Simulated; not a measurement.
# LiNbO3: N on a O site, part 3 of 4

Aim: put N on a O site into a supercell of LiNbO3 (R3c host), relax it, and see where its spin, its levels and any extra charge sit.

DFT PBE, scalar-relativistic, plane waves, PAW.

**4. The neutral defect**

The input, input.yaml:

```yaml
crystal:
  lattice:
    - [-5.1516, -2.974278, 4.623]
    - [5.1516, -2.974278, 4.623]
    - [0.0, 5.948555, 4.623]
  atoms:
    - { symbol: Li, position: [0.2711774749, 0.2814009356, 0.2816631272] }
    - { symbol: Li, position: [0.7830541312, 0.7812534459, 0.2799930131] }
    - { symbol: Li, position: [0.7851668405, 0.2795380755, 0.7851813076] }
    - { symbol: Li, position: [0.2795523814, 0.7805063314, 0.7779109148] }
    - { symbol: Li, position: [0.7897722086, 0.2791653402, 0.2814020723], spin: 0.2 }
    - { symbol: Li, position: [0.2806904258, 0.7764588008, 0.2811220871] }
    - { symbol: Li, position: [0.2798554338, 0.282981522, 0.7798498656] }
    - { symbol: Li, position: [0.7825416191, 0.7836634027, 0.7824159867] }
    - { symbol: Nb, position: [0.0016015785, -0.0003276179, 0.0006756965] }
    - { symbol: Nb, position: [0.4979902159, 0.5031785082, -0.0125751766], spin: 0.2 }
    - { symbol: Nb, position: [0.5010168269, -0.0011019308, 0.4980192169] }
    - { symbol: Nb, position: [-0.0007741602, 0.5007446984, 0.50391586] }
    - { symbol: Nb, position: [0.5005812779, 0.0007520938, -0.0003970253] }
    - { symbol: Nb, position: [-0.0003086256, 0.5005659021, 0.0021812485] }
    - { symbol: Nb, position: [0.0002429605, -0.0012360112, 0.5009687979] }
    - { symbol: Nb, position: [0.5049757178, 0.4962410857, 0.4955227752], spin: 0.2 }
    - { symbol: "N", position: [0.5426245071, 0.4114477744, 0.2363410995], spin: 0.57 }
    - { symbol: O, position: [0.0424695431, 0.912902993, 0.2355228858] }
    - { symbol: O, position: [0.0414404908, 0.4128646346, 0.7383204953] }
    - { symbol: O, position: [0.5416490268, 0.9129929694, 0.7329641115] }
    - { symbol: O, position: [0.7360993969, 0.0399996275, 0.4126109571] }
    - { symbol: O, position: [0.2313542732, 0.5437885009, 0.4188435947] }
    - { symbol: O, position: [0.2358371616, 0.0422310419, 0.912667064] }
    - { symbol: O, position: [0.7361590039, 0.5449496386, 0.9134704471] }
    - { symbol: O, position: [0.914549943, 0.2344308003, 0.0413204775] }
    - { symbol: O, position: [0.4147715717, 0.736859807, 0.0406129931] }
    - { symbol: O, position: [0.4134895981, 0.2340505611, 0.5381016115] }
    - { symbol: O, position: [0.9120049263, 0.7364271365, 0.5432287937] }
    - { symbol: O, position: [0.2331721277, 0.4125802263, 0.0451400885] }
    - { symbol: O, position: [0.7356068797, 0.9141347249, 0.0406094847] }
    - { symbol: O, position: [0.7358340525, 0.4131808021, 0.551860751] }
    - { symbol: O, position: [0.2362212088, 0.9129549995, 0.5397630727] }
    - { symbol: O, position: [0.414033682, 0.0440105727, 0.2340416721] }
    - { symbol: O, position: [0.9106566215, 0.5399500729, 0.2376588867] }
    - { symbol: O, position: [0.9147424878, 0.0404452798, 0.7358214582] }
    - { symbol: O, position: [0.4051445501, 0.5362357754, 0.7361663626] }
    - { symbol: O, position: [0.0393685373, 0.234945627, 0.4152701884] }
    - { symbol: O, position: [0.5432831013, 0.7326050274, 0.4101119474] }
    - { symbol: O, position: [0.5428580804, 0.2347380744, 0.9111870489] }
    - { symbol: O, position: [0.0431815542, 0.735136033, 0.9151540411] }
magnetization:
  spin_polarized: true
basis:
  ecutwfc: 420
  fft_grid_basis: typed
kpoints:
  mp_grid: { grid: [3, 3, 3] }
hamiltonian:
  xc: pbe
  pseudopotentials: { kind: paw }
scf:
  occupations: { method: gaussian, width: 0.05 }
output:
  forces: true
  stress: false
  eigenvalues: true
  bader: true
  write_density: true
  volumetric_format: npy
  populations: true
```

Launch:

```
$ dft run input.yaml --threads 4 --pin off --max-ram 10240MiB --backend cpu --events-out ev --progress --plain --runs-dir out
```

The log of the run:

```text
Warning: RAYON_NUM_THREADS=4 ignored (pool sized by the plan → 4); use --threads N
Engine: dft, aarch64-unknown-linux-gnu
Pseudopotentials: kind: paw
Pseudopotential: Li, paw, valence charge 3, recommended cutoff 420 eV (normal), Li.paw
Pseudopotential: Nb, paw, valence charge 13, recommended cutoff 420 eV (normal), Nb.paw
Pseudopotential: N, paw, valence charge 5, recommended cutoff 420 eV (normal), N.paw
Pseudopotential: O, paw, valence charge 6, recommended cutoff 420 eV (normal), O.paw
Functional definition: PBE
  parameter kappa = 0.804
  parameter beta = 0.06672455060314922
  exchange = pbe_x(kappa = kappa, mu = beta*pi^2/3)
  correlation = pbe_c(beta = beta)
Crystal: 40 atoms, lattice volume = 425.010 Å³
Basis set: ecut = 420 eV, 8319 PW (Γ), exchange–correlation on 108×108×108 points (8 copies of the dense FFT grid, shifted against one another)
Bands: 177, of which v1, the nominal top of the filled ones, is band 136 counted from 1 (135 counted from 0)
Symmetry: 1 space group operations
Space group: P1 (ITA 1), of the structure as read, at distance tolerance 7.5e-5 Å
Magnetic group: BNS 1.1 (UNI 1), of the structure as read, at distance tolerance 7.5e-5 Å
k-points: 14 of 27 (time reversal used)
Non-local potential: Li, projectors of the file, l = 0: 3, l = 1: 2, l = 2: 1
Non-local potential: Nb, projectors of the file, l = 0: 3, l = 1: 2, l = 2: 2, l = 3: 1
Non-local potential: N, projectors of the file, l = 0: 2, l = 1: 2, l = 2: 1
Non-local potential: O, projectors of the file, l = 0: 2, l = 1: 2, l = 2: 1
PAW form: soft (Blöchl's): semilocal exchange-correlation on the pseudo side does not see the compensation charge
PAW one-centre angular grid: Li, 110 points (default); XC on 64 Gauss nodes
PAW one-centre angular grid: Nb, 590 points (default); XC on 64 Gauss nodes
PAW one-centre angular grid: N, 110 points (default); XC on 64 Gauss nodes
PAW one-centre angular grid: O, 110 points (default); XC on 64 Gauss nodes
Initial density: superposition of atomic densities (chi_scale 0.1, normalization cell, long waves kept (reshape's long-wave potential 0.10 eV rms))
Starting moments: Σ|m| = 1.17 μB on 4 of 40 sites
Initial wavefunctions: pseudopotential atomic-orbital guess
Functional: x = pbe(κ = 0.804, μ = 0.2195149727645171), c = pbe(β = 0.06672455060314922)
SCF iter   1: F=—  HF=-51534.714963 eV  |F-HF|=—  |Δ(HF+E_count)|=         —  Δρ=4.55e-2 (↑4.48e-2 ↓4.55e-2)  dr2=3.55e1  dr2_m=2.39e-1  M=1.000 μB ∫|m|=1.057 μB  β_m=0.30  ethr=3.10e-3  ⟨swp⟩=6.0  Hψ=18329  notcnv=0  defer=104
Mixer restart at iter 1: flushing history
preconditioner: auto → Resta (q_TF=auto, 2.531 Å⁻¹)  ε∞=5.0  [insulator: Δε(μ)=0.294 eV  Ē_g=12.420 eV  σ=0.050 eV  W_gap=1.00  n_scr=110 (ndim 8)  ℏωp=24.9 eV  f_vac=0.000  D(μ)=0.00/eV (n_scr^D=0)  ε∞_Penn≈5.0]
spin=Collinear: Resta preconditioning applied to the charge; magnetization (m = ρ↑ − ρ↓) channel mixes plain (no charge-response kernel on spin).
SCF iter   2: F=—  HF=-51530.391200 eV  |F-HF|=—  |Δ(HF+E_count)|=    4.32e0  Δρ=2.51e-2 (↑2.43e-2 ↓2.51e-2)  dr2=7.92e0  dr2_m=1.23e-1  M=1.000 μB ∫|m|=1.053 μB  β_m=0.41  ethr=3.10e-3  ⟨swp⟩=2.3  Hψ=8122  notcnv=0  defer=929
SCF iter   3: F=—  HF=-51531.181171 eV  |F-HF|=—  |Δ(HF+E_count)|=   7.90e-1  Δρ=1.32e-2 (↑1.26e-2 ↓1.32e-2)  dr2=1.67e0  dr2_m=3.00e-2  M=1.000 μB ∫|m|=1.072 μB  β_m=0.65  ethr=2.92e-3  ⟨swp⟩=2.0  Hψ=7219  notcnv=0  defer=929
SCF iter   4: F=—  HF=-51531.498343 eV  |F-HF|=—  |Δ(HF+E_count)|=   3.17e-1  Δρ=2.63e-3 (↑2.60e-3 ↓2.63e-3)  dr2=1.21e-1  dr2_m=6.05e-4  M=1.000 μB ∫|m|=1.126 μB  β_m=0.71  ethr=6.15e-4  ⟨swp⟩=2.5  Hψ=7684  notcnv=0  defer=937
SCF iter   5: F=—  HF=-51531.518839 eV  |F-HF|=—  |Δ(HF+E_count)|=   2.05e-2  Δρ=1.55e-3 (↑1.46e-3 ↓1.55e-3)  dr2=3.60e-2  dr2_m=1.54e-4  M=1.000 μB ∫|m|=1.130 μB  β_m=0.70  ethr=4.45e-5  ⟨swp⟩=2.0  Hψ=8230  notcnv=0  defer=956
SCF iter   6: F=—  HF=-51531.530701 eV  |F-HF|=—  |Δ(HF+E_count)|=   1.19e-2  Δρ=6.40e-4 (↑5.84e-4 ↓6.40e-4)  dr2=7.10e-3  dr2_m=8.11e-5  M=1.000 μB ∫|m|=1.130 μB  β_m=0.76  ethr=1.33e-5  ⟨swp⟩=2.0  Hψ=7224  notcnv=0  defer=956
SCF iter   7: F=—  HF=-51531.532700 eV  |F-HF|=—  |Δ(HF+E_count)|=   2.00e-3  Δρ=3.37e-4 (↑3.04e-4 ↓3.37e-4)  dr2=1.81e-3  dr2_m=3.08e-5  M=1.000 μB ∫|m|=1.129 μB  β_m=0.78  ethr=2.62e-6  ⟨swp⟩=2.0  Hψ=7191  notcnv=0  defer=956
SCF iter   8: F=—  HF=-51531.533034 eV  |F-HF|=—  |Δ(HF+E_count)|=   3.35e-4  Δρ=2.18e-4 (↑1.91e-4 ↓2.18e-4)  dr2=6.65e-4  dr2_m=1.32e-5  M=1.000 μB ∫|m|=1.129 μB  β_m=0.72  ethr=6.66e-7  ⟨swp⟩=2.0  Hψ=7346  notcnv=0  defer=956
SCF iter   9: F=—  HF=-51531.533077 eV  |F-HF|=—  |Δ(HF+E_count)|=   4.24e-5  Δρ=9.71e-5 (↑4.42e-5 ↓9.71e-5)  dr2=5.07e-5  dr2_m=1.03e-5  M=1.000 μB ∫|m|=1.129 μB  β_m=0.84  ethr=2.45e-7  ⟨swp⟩=2.0  Hψ=7322  notcnv=0  defer=956
SCF iter  10: F=—  HF=-51531.533111 eV  |F-HF|=—  |Δ(HF+E_count)|=   3.47e-5  Δρ=5.78e-5 (↑3.88e-5 ↓5.78e-5)  dr2=2.96e-5  dr2_m=2.39e-6  M=1.000 μB ∫|m|=1.128 μB  β_m=0.85  ethr=1.87e-8  ⟨swp⟩=2.0  Hψ=7296  notcnv=0  defer=956
SCF iter  11: F=—  HF=-51531.533115 eV  |F-HF|=—  |Δ(HF+E_count)|=   3.58e-6  Δρ=4.16e-5 (↑3.42e-5 ↓4.16e-5)  dr2=2.03e-5  dr2_m=7.41e-7  M=1.000 μB ∫|m|=1.128 μB  β_m=0.75  ethr=1.09e-8  ⟨swp⟩=2.0  Hψ=7603  notcnv=0  defer=956
SCF iter  12: F=—  HF=-51531.533113 eV  |F-HF|=—  |Δ(HF+E_count)|=   2.04e-6  Δρ=2.02e-5 (↑1.53e-5 ↓2.02e-5)  dr2=4.17e-6  dr2_m=2.44e-7  M=1.000 μB ∫|m|=1.128 μB  β_m=0.87  ethr=7.51e-9  ⟨swp⟩=2.0  Hψ=5992  notcnv=0  defer=956
SCF iter  13: F=—  HF=-51531.533113 eV  |F-HF|=—  |Δ(HF+E_count)|=   4.22e-7  Δρ=7.53e-6 (↑6.98e-6 ↓7.53e-6)  dr2=8.55e-7  dr2_m=1.57e-8  M=1.000 μB ∫|m|=1.128 μB  β_m=0.77  ethr=1.54e-9  ⟨swp⟩=2.0  Hψ=6986  notcnv=0  defer=956
SCF iter  14: F=—  HF=-51531.533112 eV  |F-HF|=—  |Δ(HF+E_count)|=   1.11e-7  Δρ=2.33e-6 (↑2.33e-6 ↓2.29e-6)  dr2=8.91e-8  dr2_m=3.85e-10  M=1.000 μB ∫|m|=1.128 μB  β_m=0.70  ethr=3.16e-10  ⟨swp⟩=2.0  Hψ=7149  notcnv=0  defer=956
SCF iter  15: F=-51531.533112 eV  HF=-51531.533112 eV  |F-HF|=9.81e-9  |Δ(HF+E_count)|=   6.60e-9  Δρ=1.06e-6 (↑9.66e-7 ↓1.06e-6)  dr2=1.74e-8  dr2_m=1.55e-10  M=1.000 μB ∫|m|=1.128 μB  ethr=3.29e-11  ⟨swp⟩=9.9  Hψ=21983  notcnv=0
SCF 1 converged in 15 iterations: F = -51531.533112 eV  dr2 = 1.74e-8
SCF converged after 15 iterations
Magnetization: 1.0000 μB (136.0000 up, 135.0000 down)
Absolute magnetization: 1.1310 μB (∫|ρ↑−ρ↓|, with the PAW one-centre terms)
Spin contamination: 0.0057 ħ² per cell (⟨S²⟩ above its minimum at these occupations)
Per-site moments (μB) at R_I (Å): [(0.00231874281851391, 0.8240914356287145), (-3.116398146664372e-5, 0.8392659983911299), (-9.791246716926474e-6, 0.8299714273376465), (8.13152410124197e-5, 0.8375672725826138), (-0.0005115459328963437, 0.8338444995383409), (0.0002458017761167795, 0.8338150934991279), (0.0005106007970136494, 0.8339077939318958), (8.539024836415706e-5, 0.8388392331016375), (-4.384276135562296e-5, 0.7767332394838539), (-0.005877200264724688, 0.7771923858467732), (0.0007763097605347797, 0.7762846553542997), (-0.0007024874105228099, 0.7690092268069401), (0.0012695330096198414, 0.776730237802739), (0.0008445194267505361, 0.7753446877508068), (-0.00012513255879678325, 0.7763404914607411), (-0.009278961046402134, 0.7735670589824057), (0.5718264489483537, 0.8240623270217758), (0.0002728934648638179, 0.776886459810043), (0.001562679293103022, 0.7774256175900439), (0.007282123843688491, 0.7762846553542997), (0.0012380778171943723, 0.7765584670997191), (0.004505771129373543, 0.7690092268069401), (0.0009518234088737524, 0.7772732574303386), (0.01642302917867455, 0.7771923858467732), (0.0003997849818125131, 0.7767332394838539), (0.02518555454368752, 0.7792611616855364), (0.03970481187164204, 0.777930089183047), (0.0005238794772207428, 0.7787228397869539), (0.015447883619795127, 0.7753446877508068), (0.00013915998405153218, 0.7773578420594092), (0.0003126965358926725, 0.7735670589824057), (0.0018499079080150692, 0.7780600867808102), (0.011620719813557787, 0.7770552046835514), (0.009688431895118905, 0.7797565304302464), (8.973342696540906e-5, 0.7763404914607411), (0.018148754158786945, 0.8049445909579993), (0.0007659378128868963, 0.7787553636617749), (0.04232134610536941, 0.7785489411798749), (0.014497545438136276, 0.776730237802739), (0.00016115008016982896, 0.7779955731565484)]
Free energy (F): -51531.533112 eV
Harris-Foulkes:  -51531.533112 eV  (|F-HF|=9.81e-9)
Internal energy: -51531.533112 eV  (E = F + TS)
E sigma→0 (E₀):  -51531.533112 eV
Fermi energy:    8.281281 eV
--- Per-component energies (eV) ---
  E_band       = -2076.524896
  E_kinetic    = 7499.534142
  E_local      = -16897.392685  (includes V_loc(G=0)·N_el)
  E_nonlocal   = 1800.143731
  E_hartree    = 5687.841672
  E_xc         = -3257.367653
  E_vxc        = -4067.775150  (∫ρ·V_xc dr)
  E_paw        = -28505.295851  (= ΣΔE_a)
  E_vpaw       = -1786.779547  (= ΣTr[D̂ρ^β])
  E_aug_tail   = 0.056870  (compensation charges beyond the density's cutoff)
  E_ewald      = -17859.053339
  E_smearing   = -0.000000  (= −TS)
  E_closure    = 0.000000  (closes the sum)
  Σ components = -51531.533112   (vs F -51531.533112, Δ=0.00e0)
--- Forces (eV/Å), atoms counted from 1 ---
  atom   1  Li    -0.00441545     0.00011959     0.00285480
  atom   2  Li    -0.00236104     0.00059928     0.00587315
  atom   3  Li     0.00240497    -0.00699274     0.00408239
  atom   4  Li     0.00234352    -0.00106440    -0.00129791
  atom   5  Li     0.00707572     0.00528089    -0.00360254
  atom   6  Li     0.00382637    -0.00653068     0.00298424
  atom   7  Li    -0.00078324    -0.00536890    -0.00437213
  atom   8  Li    -0.00496340    -0.00093731     0.00274399
  atom   9  Nb    -0.00746838    -0.02640658    -0.00222879
  atom  10  Nb     0.00746603    -0.03577716    -0.00164947
  atom  11  Nb    -0.01117886    -0.00503525     0.00531179
  atom  12  Nb    -0.00742662     0.00250317    -0.02115751
  atom  13  Nb     0.00823533    -0.03167848    -0.00945466
  atom  14  Nb    -0.02864404    -0.01337518    -0.01411710
  atom  15  Nb    -0.00940356    -0.00151664     0.00702528
  atom  16  Nb     0.00662765     0.00242646     0.01468638
  atom  17  N     -0.00690906     0.01179678     0.00047445
  atom  18  O     -0.00557101     0.00624820    -0.00126278
  atom  19  O      0.00572660     0.00459484     0.00691488
  atom  20  O      0.00103032     0.02404874     0.01265737
  atom  21  O      0.00355494     0.00345568     0.00362717
  atom  22  O     -0.00309467     0.00079890     0.00546791
  atom  23  O     -0.00404638     0.00413616    -0.00093364
  atom  24  O      0.00668652     0.00854112    -0.00214695
  atom  25  O      0.01313568    -0.00788152     0.01327963
  atom  26  O     -0.00848960    -0.00066214    -0.01120210
  atom  27  O      0.01051231    -0.00671585     0.00227638
  atom  28  O     -0.00132819     0.00164325     0.00311600
  atom  29  O      0.00752821     0.00351676    -0.00082956
  atom  30  O     -0.00430235     0.00676908     0.00094238
  atom  31  O      0.00027457    -0.00009544     0.00393137
  atom  32  O      0.00506960     0.00337622    -0.00108941
  atom  33  O      0.00819023     0.00610550     0.00003290
  atom  34  O      0.00899211     0.00881987     0.00768008
  atom  35  O     -0.00289619    -0.00042835    -0.00630572
  atom  36  O     -0.00217283    -0.00658228     0.00154930
  atom  37  O      0.00935558     0.00253357     0.00528524
  atom  38  O     -0.00484138     0.02128269    -0.01527630
  atom  39  O     -0.00469418     0.02089025    -0.01124358
  atom  40  O      0.00692266     0.00759494    -0.00466826
  max |Σ_I F_I| component: 4.13e-5 eV/Å
--- Band table (eV; the first three rows and the last of 28) ---
  k-point 0 ↑: bands = ["-46.9374", "-46.9121", "-46.8977", "-46.8877", "-46.8681", "-46.8173", "-46.7465", "-46.6956", "-35.2756", "-35.2744", "-35.2629", "-35.2521", "-35.2281", "-35.2254", "-35.1731", "-35.0781", "-23.2490", "-23.2400", "-23.2263", "-23.2106", "-23.1997", "-23.1933", "-23.1750", "-23.1600", "-23.1441", "-23.1312", "-23.1032", "-23.0725", "-23.0373", "-23.0321", "-23.0111", "-22.9866", "-22.9778", "-22.9708", "-22.9543", "-22.9192", "-22.9024", "-22.8806", "-22.8750", "-22.7495", "-9.6714", "-9.3548", "-9.3268", "-9.2769", "-9.0661", "-9.0365", "-9.0236", "-9.0004", "-8.9734", "-8.9323", "-8.9115", "-8.6266", "-8.2831", "-8.2194", "-8.2037", "-8.1675", "-8.1394", "-8.1309", "-8.1105", "-8.0912", "-8.0554", "-7.9700", "-7.9165", "-4.3322", "2.7463", "2.7538", "2.7674", "2.8020", "2.8063", "2.8651", "2.8816", "2.9080", "2.9371", "2.9649", "3.0091", "3.0537", "3.1080", "3.1240", "3.1431", "3.2049", "3.3756", "4.1069", "4.3819", "4.4183", "4.4655", "4.6484", "4.6960", "4.6998", "4.9138", "4.9356", "5.0018", "5.1869", "5.2389", "5.2767", "5.3000", "5.3254", "5.3506", "5.3691", "5.3781", "5.4265", "5.5016", "5.5546", "5.6453", "5.8936", "5.9233", "5.9344", "5.9879", "6.0042", "6.0201", "6.0851", "6.2048", "6.2278", "6.2578", "6.2846", "6.3010", "6.3472", "6.4319", "6.4832", "6.5397", "6.5437", "6.5668", "6.5862", "6.5908", "6.6230", "6.6406", "6.6951", "6.7241", "6.7595", "6.7942", "6.9402", "7.0027", "7.0800", "7.1096", "7.2538", "7.2995", "7.6967", "10.7647", "10.8824", "10.9196", "10.9646", "10.9859", "11.2828", "11.3303", "11.3675", "11.3931", "11.8133", "11.8214", "11.8297", "11.8466", "11.8567", "11.9058", "12.3410", "12.3566", "12.4399", "12.4864", "12.4978", "12.5571", "12.6271", "12.6776", "12.7307", "14.6742", "14.8591", "14.8685", "14.8798", "14.9121", "15.0087", "15.2901", "15.3095", "15.3516", "15.4309", "15.5027", "15.7526", "17.0721", "17.0884", "17.0962", "17.2112", "17.3174"]
[... 3 lines left out ...]
--- Löwdin populations: 40 sites ---
  site symbol       q [e]    m [muB]
     0     Li      2.2667     0.0010
     1     Li      2.2656    -0.0004
     2     Li      2.2661    -0.0002
     3     Li      2.2644    -0.0001
     4     Li      2.2726    -0.0013
     5     Li      2.2643    -0.0003
     6     Li      2.2645     0.0005
     7     Li      2.2655     0.0002
     8     Nb     11.4789    -0.0001
     9     Nb     11.5477    -0.0145
    10     Nb     11.4755    -0.0007
    11     Nb     11.4829    -0.0020
    12     Nb     11.4746     0.0013
    13     Nb     11.4781     0.0003
    14     Nb     11.4755    -0.0004
    15     Nb     11.5276    -0.0263
    16      N      5.6050     0.7940
    17      O      6.6922     0.0003
    18      O      6.6920     0.0020
    19      O      6.6889     0.0083
    20      O      6.6865     0.0013
    21      O      6.6802     0.0056
    22      O      6.6892     0.0011
    23      O      6.6816     0.0200
    24      O      6.6917     0.0005
    25      O      6.6828     0.0316
    26      O      6.6724     0.0451
    27      O      6.6930     0.0006
    28      O      6.6868     0.0174
    29      O      6.6917     0.0001
    30      O      6.6822     0.0003
    31      O      6.6920     0.0022
    32      O      6.6837     0.0117
    33      O      6.6986     0.0102
    34      O      6.6897     0.0001
    35      O      6.7162     0.0218
    36      O      6.7044     0.0007
    37      O      6.6818     0.0505
    38      O      6.6819     0.0169
    39      O      6.6924     0.0002
  spilling = 0.005433 (of n_electrons = 271.000000)
--- Bader charges: 40 sites ---
  site symbol  charge [e]  shift [e]    m [muB]
     0     Li      0.8949     0.0008     0.0024
     1     Li      0.8960     0.0007    -0.0001
     2     Li      0.8951     0.0008     0.0000
     3     Li      0.8962     0.0007     0.0001
     4     Li      0.8906     0.0008    -0.0004
     5     Li      0.8973     0.0007     0.0002
     6     Li      0.8963     0.0007     0.0004
     7     Li      0.8955     0.0007     0.0001
     8     Nb      2.7493     0.0055    -0.0001
     9     Nb      2.6833     0.0045    -0.0044
    10     Nb      2.7503     0.0055     0.0018
    11     Nb      2.7447     0.0057    -0.0014
    12     Nb      2.7515     0.0054     0.0026
    13     Nb      2.7476     0.0054     0.0014
    14     Nb      2.7525     0.0054    -0.0002
    15     Nb      2.7062     0.0046    -0.0149
    16      N     -1.1399     0.0013     0.7688
    17      O     -1.2181     0.0021     0.0003
    18      O     -1.2153     0.0021     0.0017
    19      O     -1.2127     0.0021     0.0085
    20      O     -1.2126     0.0021     0.0015
    21      O     -1.2045     0.0024     0.0044
    22      O     -1.2143     0.0021     0.0011
    23      O     -1.2084     0.0021     0.0189
    24      O     -1.2159     0.0021     0.0001
    25      O     -1.2089     0.0020     0.0292
    26      O     -1.1950     0.0020     0.0461
    27      O     -1.2189     0.0020     0.0005
    28      O     -1.2090     0.0021     0.0167
    29      O     -1.2157     0.0021     0.0000
    30      O     -1.2108     0.0022    -0.0002
    31      O     -1.2163     0.0020     0.0021
    32      O     -1.2090     0.0020     0.0158
    33      O     -1.2204     0.0019     0.0115
    34      O     -1.2149     0.0021     0.0001
    35      O     -1.2305     0.0013     0.0193
    36      O     -1.2262     0.0020     0.0008
    37      O     -1.2040     0.0020     0.0485
    38      O     -1.2076     0.0021     0.0168
    39      O     -1.2186     0.0020     0.0001
  estimated error of the sums over rays = 3.4e-4 e
```

It took 4.6 min on 4 threads of Arm Neoverse V1, shared host; peak memory 2.5 GiB.

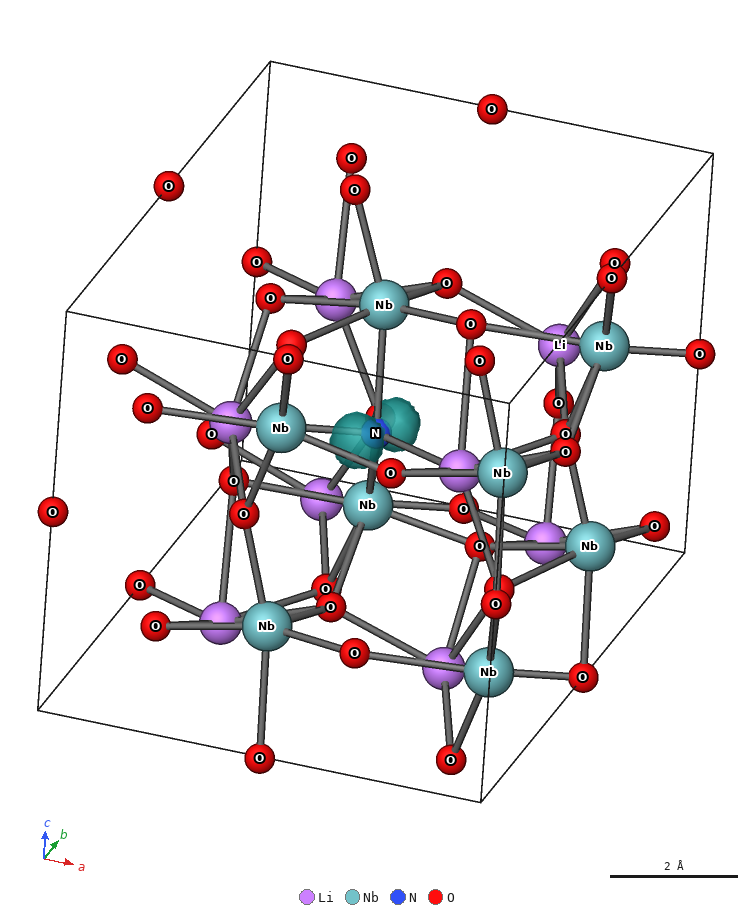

Spin density (up less down): teal surfaces at +0.3 (nothing reaches −0.3) e/Å³, in the supercell (defect at the centre) seen at an oblique angle.

**What does the spin density show?**

- The supercell carries 1.0 μB.
- The unpaired spin is localised: over 95 % lies on the atoms within 3.2 Å of the site, which are 40 % of all atoms; mostly on the N atom at the site (75 %).

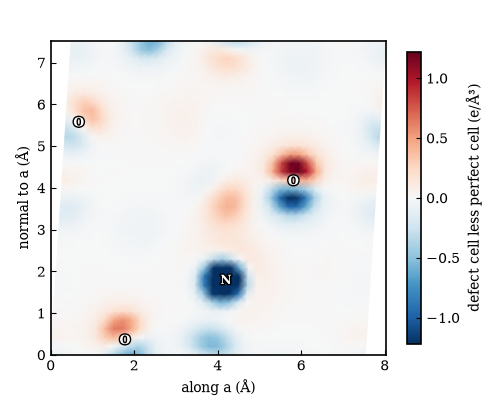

Density of the defect cell less that of the perfect one in a lattice plane of the grid's cell (edges 7.53 and 7.53 Å, at 0.411 of the third edge), which holds N and O; moved atoms show as pairs of gain and loss.

(Continued in part 4 of 4.)
